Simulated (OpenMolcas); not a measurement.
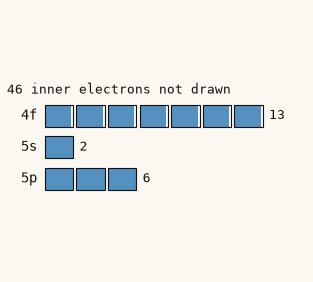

*The outer shells of the leading configuration of the lowest level: a box for each of the 2l + 1 orbitals, shaded by the share of the shell that is filled, with the electron count at the right.*

**Tm²⁺: multiconfigurational calculation**

- system: Tm²⁺, among 6 point charges of −0.5 e at 2.51 Å, tetragonal octahedron (D4h), axial distortion 0.92, whose field is part of the energies.
- method: state-averaged SS-CASPT2, IPEA shift 0.25, imaginary shift 0.1 hartree, closed shells 5s 5p correlated, active space 13 electrons in the shell 4f, basis ANO-RCC-VDZP, DKH2 scalar Hamiltonian, spin-orbit coupling by RASSI with atomic mean-field integrals (OpenMolcas)

Input:
```
&GATEWAY
Coord
1

Tm 0.0 0.0 0.0
Basis=ANO-RCC-VDZP
Group=XYZ
NoMove
AngMom=0.0 0.0 0.0
AMFI
XField
3 Angstrom 0
2.510000 0.000000 0.000000 -0.500000
0.000000 2.510000 0.000000 -0.500000
0.000000 0.000000 2.309200 -0.500000
&SEWARD
&RASSCF
FileOrb=start.orb
Symmetry=2
Spin=2
nActEl=13 0 0
Inactive=15 12
Ras2=0 7
CIRoot=7 7 1
SDav=7
CIMx=300
Iter=120 100
PrWF=0.3
OrbListing=Nothing
MaxOrb=0
>>> COPY $Project.JobIph JOB001
&RASSI
NrOfJobIphs=1 7
1 2 3 4 5 6 7
IphNames
JOB001
EJob
SpinOrbit
DIPRint=1.0
SOCoupling=1000.0
Subsets=2
Property=9
'ANGMOM' 1 'ANGMOM' 2 'ANGMOM' 3 'MLTPL  1' 1 'MLTPL  1' 2 'MLTPL  1' 3
'AMFI' 1 'AMFI' 2 'AMFI' 3
SOProperty=3
'ANGMOM' 1 'ANGMOM' 2 'ANGMOM' 3
>>> COPY JOB001 $Project.JobIph
&CASPT2
Multistate=7 1 2 3 4 5 6 7
NoMult
Frozen=14 9
IPEA=0.25
Imaginary=0.1
MaxIter=60
WThr=0.0 0.3 0.05
PrWF=0.5
NoMix
```

The file start.orb holds starting orbitals from an earlier step. A driver script formed the levels outside the program, from RASSI's spin-orbit matrix and the CASPT2 energies (for multi-state variants, the effective Hamiltonian), averaged over the components of each term or state. The log and the time are those of the CASPT2 step.

Hardware: 1 thread of Arm Neoverse V1, 24 GiB of memory available, shared host.

Command:
```bash
OMP_NUM_THREADS=1 MOLCAS_MEM=2252 MOLCAS_PROJECT=a pymolcas a.inp > a.log  # once for each step of the input, in one work folder
```

Log (extracts):
```
--- CASPT2 ---
Orbital specifications:
      -----------------------

      Symmetry species                           1   2
                                                ag  au
      Frozen orbitals                           14   9
      Inactive orbitals                          1   3
      Active orbitals                            0   7
      Secondary orbitals                        21  13
      Deleted orbitals                           0   0
      Number of basis functions                 36  32
Type of calculation                        SS-CASPT2
      Fock operator                              state-specific
      IPEA shift                                 0.25
      Real shift                                 0.00
      Imaginary shift                            0.10
      The input orbitals will be transformed to quasi-canonical
Reference energy:      -13555.4006693708
      E2 (Non-variational):      -1.0157895492
      Shift correction:          -0.0003254059
      E2 (Variational):          -1.0161149551
      Total energy:          -13556.4167843260
      Residual norm:              0.0000000357
      Reference weight:           0.86304
      Contributions to the CASPT2 correlation energy
      Active & Virtual Only:         -0.5625599861
      One Inactive Excited:          -0.3084790420
      Two Inactive Excited:          -0.1447505211
Reference energy:      -13555.4002584070
      E2 (Non-variational):      -1.0159902146
      Shift correction:          -0.0003252388
      E2 (Variational):          -1.0163154534
      Total energy:          -13556.4165738604
      Residual norm:              0.0000000474
      Reference weight:           0.86295
      Contributions to the CASPT2 correlation energy
      Active & Virtual Only:         -0.5626202163
      One Inactive Excited:          -0.3086126450
      Two Inactive Excited:          -0.1447573532
::    CASPT2 Root  1     Total energy: -13556.41678433
::    CASPT2 Root  2     Total energy: -13556.41657386
::    CASPT2 Root  3     Total energy: -13556.41657386
::    CASPT2 Root  4     Total energy: -13556.41540129
::    CASPT2 Root  5     Total energy: -13556.41555988
::    CASPT2 Root  6     Total energy: -13556.41555988
::    CASPT2 Root  7     Total energy: -13556.41501235
```

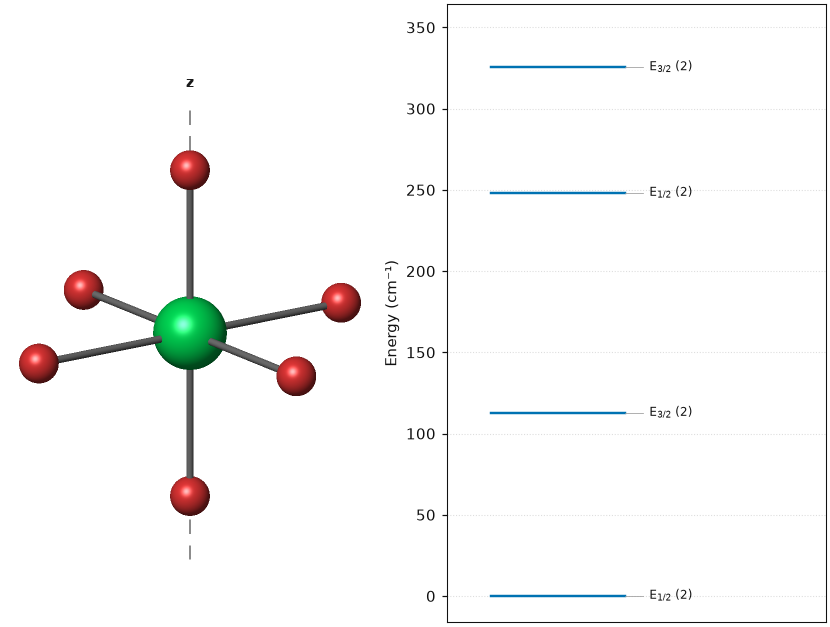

*Tm²⁺ (4f¹³) among 6 point charges of −0.5 e at 2.51 Å, arranged as: tetragonal octahedron (D4h), axial distortion 0.92, with its levels. Labels give the representation in O, Td, D4 or D3 as the site allows (double group for half-integer spin) where it could be assigned and, in brackets, the degeneracy; spin-free states, where drawn, share the zero of the spin-orbit levels.*

The ground level is E₁/₂, a Kramers doublet, 100 % from states of spin multiplicity 2, effective J = 3.50, with |mJ| = 1/2 the largest share (99 %). Its principal g values are 1.03, 4.52 and 4.52, easy-plane. The next level lies at 113 cm⁻¹ (E₃/₂). The lowest J multiplet spreads over 325 cm⁻¹.

Results in brief:

```
                                 quantity                 value
                                  outcome             converged
      energy of the lowest spin-free term  −13556.41678 hartree
    energy of the lowest spin-orbit level  −13556.43397 hartree
                CASPT2 correlation energy       −1.0161 hartree
largest spread among components of a term              0.0 cm⁻¹
                  lowest reference weight                 0.863
                                wall time                 1.5 s
```

Remarks:

Caveats: point charges have no covalency.
